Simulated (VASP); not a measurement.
# InPd: density of states by element and shell

InPd (space group Pm3̄m, No. 221), with a = 3.272 Å. An LDA calculation by VASP (10 × 10 × 10 k-points). The curves are smoothed (Gaussian, σ = 0.1 eV). Projections count the spheres around the atoms, so they don't add up to the total; percentages are shares of the projected part. Zero is the Fermi level.

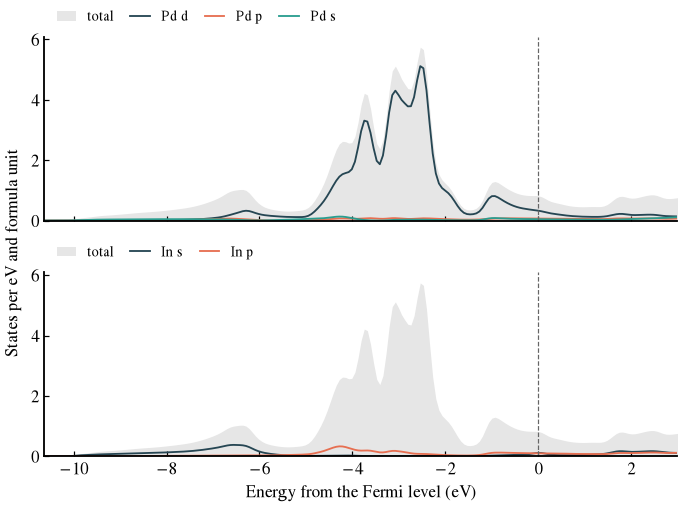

At the Fermi level the density of states is 0.84 states per eV and formula unit, a mix of Pd d (51 %), In p (16 %) and In s (15 %). From the Fermi level filled states run without a break down to −10.0 eV; the lowest 1 eV of this range is mostly In s (61 %) with Pd s (32 %). The tallest filled peak in the plot stands near −2.5 eV and is almost purely Pd d (95 %).

The run has no spin–orbit coupling, which matters for In.

The run (VASP, SCF and DOS, LDA, InPd, 2 atoms, k-mesh 10×10×10, cutoff 400 eV) took 9.4 s on 2 MPI ranks of Intel Xeon 6975P-C (Granite Rapids), shared host.
